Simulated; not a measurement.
# Electronic density of states of 1T-HfS₂ trilayer

1T-HfS₂ trilayer; a = 3.640 Å in the plane. Calculated with the PBE functional (a plane-wave cutoff of 420 eV and 12 × 12 × 1 k-points). The curves are smoothed (Gaussian, σ = 0.1 eV). Zero is the top of the valence band.

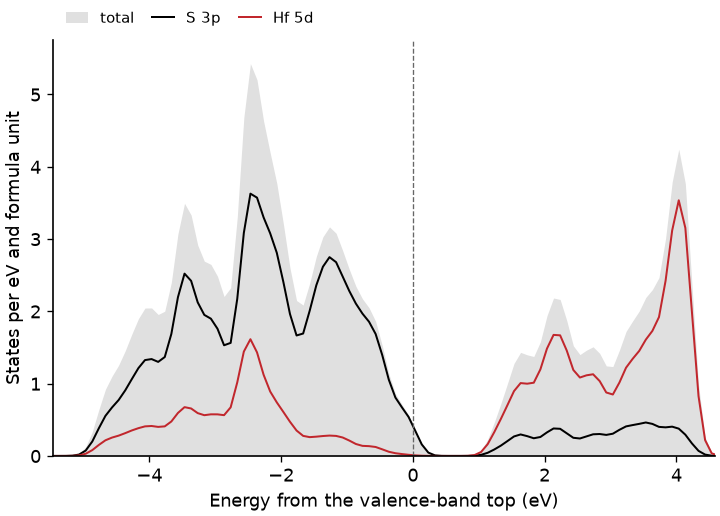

The uppermost 1 eV of the filled states is nearly all S 3p (91 %). Above the gap of 1.2 eV, the first 1.5 eV of empty states are mostly Hf 5d (75 %) with S 3p (18 %). The tallest filled peak in the plot stands near −2.5 eV and is mostly S 3p (68 %) with Hf 5d (28 %). The upper valence band spans 4.9 eV and holds 12 electrons per formula unit.

PBE as a rule gives too small a gap. The run has no spin–orbit coupling, which matters for Hf.

Measured cost: 10 s on 8 threads of Arm Neoverse V2, shared host (SCF, states at listed k-points and DOS, PBE, HfS2, 9 atoms, k-mesh 12×12×1, cutoff 420 eV).
